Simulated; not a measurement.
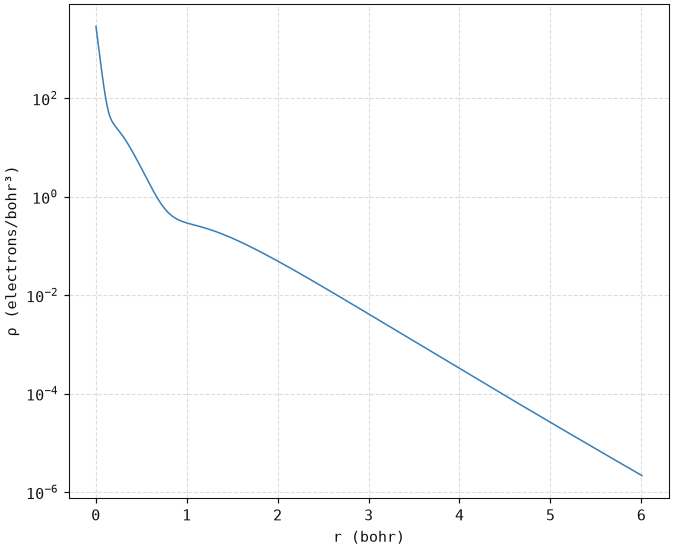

System: the Cl⁺ ion, configuration [Ne] 3s2 3p4 (high spin). Method: non-relativistic Kohn-Sham, exchange-only r2SCAN, spin-polarised, spherical densities, point nucleus; computed with the in-house radial solver.

The plot shows the electron density ρ(r) on a logarithmic scale.

### Read the plot.

The density falls from 2900 electrons/bohr³ at the inner end (r = 0.0030 bohr) to 0.001 at r = 3.56 bohr, a common measure of the size of an atom or ion. At the nucleus d ln ρ/dr is −34 per bohr, near the cusp value −2Z = −34. The steps in the slope mark the shells; the radial density has its minima at 0.15 and 0.89 bohr.

Time and hardware: the run behind this took 0.09 s of wall time on one thread (processor not recorded).
